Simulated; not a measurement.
# Which axis? Three views of Li

Li in the hexagonal space group P6/mmm, a = 4.912 Å and c = 2.886 Å. The picture shows the structure after relaxing cell and atoms with PBEsol with D4 dispersion.

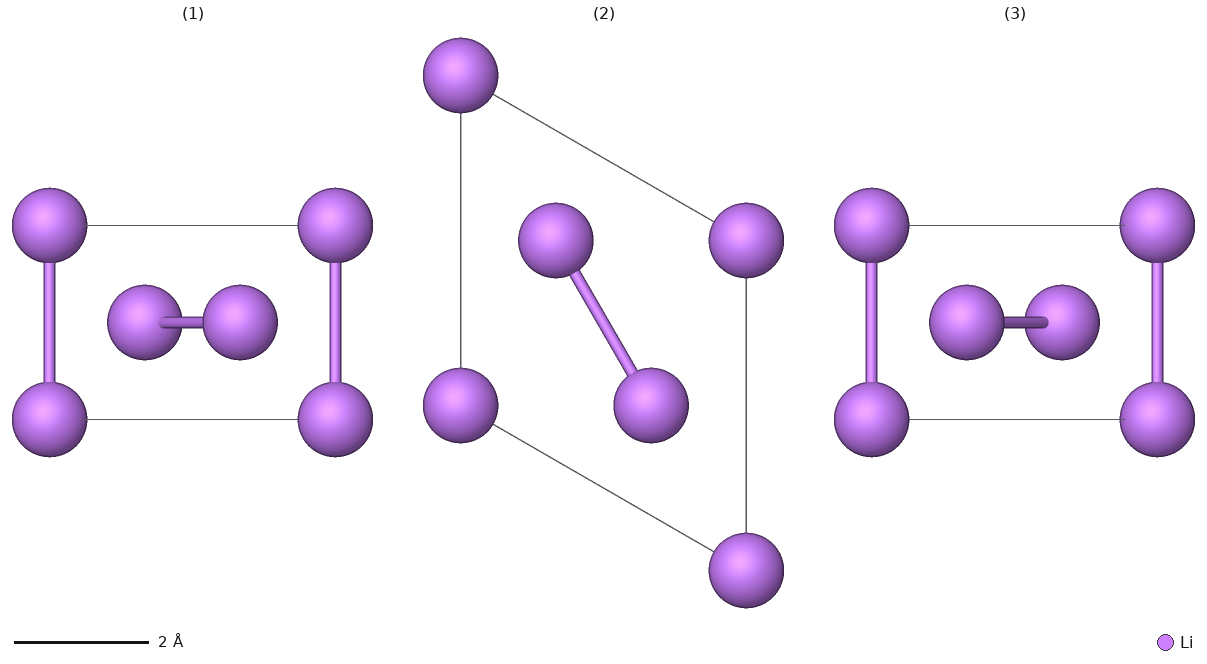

**Which panel looks down c?** Panel (2). Down c the outline of a hexagonal cell is a rhombus with angles of 60° and 120°, 4.91 Å on a side. The other two show rectangles of 4.25 by 2.89 Å, since a and b make an angle of 120° and so one of them is seen foreshortened.

Atoms that lie behind one another merge in such a view: the 10 balls drawn show at 6 places down a, 6 places down b and 6 places down c.

This is not the usual form of Li, which has the space group Im3̄m.

Measured cost: 7.4 s on 4 threads of Arm Neoverse N1, shared host (cell relaxation, PBEsol+D4, Li, 3 atoms, k-mesh 9×9×14, cutoff 420 eV).
